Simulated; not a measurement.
## Run report: C2H6BFSi, single-point calculation

System: C2H6BFSi.
Method: RKS B97/def2-SVPD.

Some settings of this run were made unusual or wrong on purpose. The geometry comes from this level: PBE0-D4/def2-TZVP.

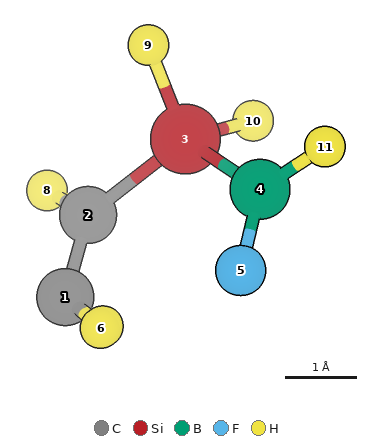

The input geometry (ball-and-stick view, seen at a tilt; atoms are numbered from 1 in the order of the input).

## Input
```yaml
crystal:
  periodic: [false, false, false]
  atoms:
    - {symbol: C, position_ang: [-0.578040, 1.678133, -0.554521]}
    - {symbol: C, position_ang: [-0.767035, 0.436364, -0.994268]}
    - {symbol: Si, position_ang: [-0.026099, -1.081156, -0.207634]}
    - {symbol: B, position_ang: [1.124704, -0.757959, 1.438960]}
    - {symbol: F, position_ang: [1.349432, 0.453805, 1.922811]}
    - {symbol: H, position_ang: [0.085138, 1.946754, 0.314026]}
    - {symbol: H, position_ang: [0.035138, 1.896754, 0.314026]}
    - {symbol: H, position_ang: [-1.397013, 0.298837, -1.872654]}
    - {symbol: H, position_ang: [0.814946, -1.816697, -1.199895]}
    - {symbol: H, position_ang: [-1.106486, -2.035775, 0.184758]}
    - {symbol: H, position_ang: [1.646989, -1.664123, 2.035624]}
basis:
  gaussian: {orbitals: def2-SVPD}
hamiltonian: {xc: {name: B97}}
```

Launched with:
```bash
dft run in.yaml --threads 4 --pin off --events-out ev --progress --plain --max-ram 10444MiB
```

## What the program printed
```
Functional definition: B97
  name "B97"
  cite "Becke, J. Chem. Phys. 107, 8554 (1997) doi:10.1063/1.475007"
  parameter cx = 0.1943
  parameter cx0 = 0.8094
  parameter cx1 = 0.5073
  parameter cx2 = 0.7481
  parameter css0 = 0.1737
  parameter css1 = 2.3487
  parameter css2 = -2.4868
  parameter cos0 = 0.9454
  parameter cos1 = 0.7471
  parameter cos2 = -4.5961
  exchange = spin_sum(e_x_unif_s*poly(b97_u_x, cx0, cx1, cx2)) + cx*exact_x
  correlation = spin_sum(e_c_pw_same_spin*poly(b97_u_same, css0, css1, css2))
      + integral(e_c_pw_opposite_spin*poly(b97_u_opposite, cos0, cos1, cos2))
1300 factors; their error is unknown
mean field evaluation 1: about -13260.8570 eV, gradient 4.1e1 eV
mean field evaluation 2: about -13258.4000 eV, gradient 5.5e1 eV
mean field evaluation 4: about -13265.0565 eV, gradient 3.7e0 eV
mean field evaluation 8: about -13265.1194 eV, gradient 1.9e-1 eV
a density is far from that of the atoms, so the factors are made again for it
1545 factors; integrals over basis functions are off by at most 8.7e-4 eV
mean field evaluation 16: about -13265.0932 eV, gradient 3.0e-1 eV
mean field -13265.11993028 eV, -487.4841660167 hartree, gradient 1.4e-5 eV, S^2 0.000000; 0 other end points of the search recorded, 0 dependent functions left out
reference -13265.11996480 eV, -487.4841672851 hartree; 23, 23 occupied and 132, 132 virtual orbitals, 1545 factors
Total energy: -13265.11996480 eV, -487.4841672851 hartree
```

## What the run reported

- outcome: converged
- total energy: −13265.1200 eV
- SCF solution under orbital rotations: stable
- hardware: 4 threads of Arm Neoverse V1, 23 GiB of memory available, shared host
- wall time: 7 s (CPU time 26 s)
- peak memory: 0.41 GiB

## What went wrong

A setting was made wrong on purpose: two atoms are placed far too close. The program still converged, but the numbers can't be taken as results for the intended system.
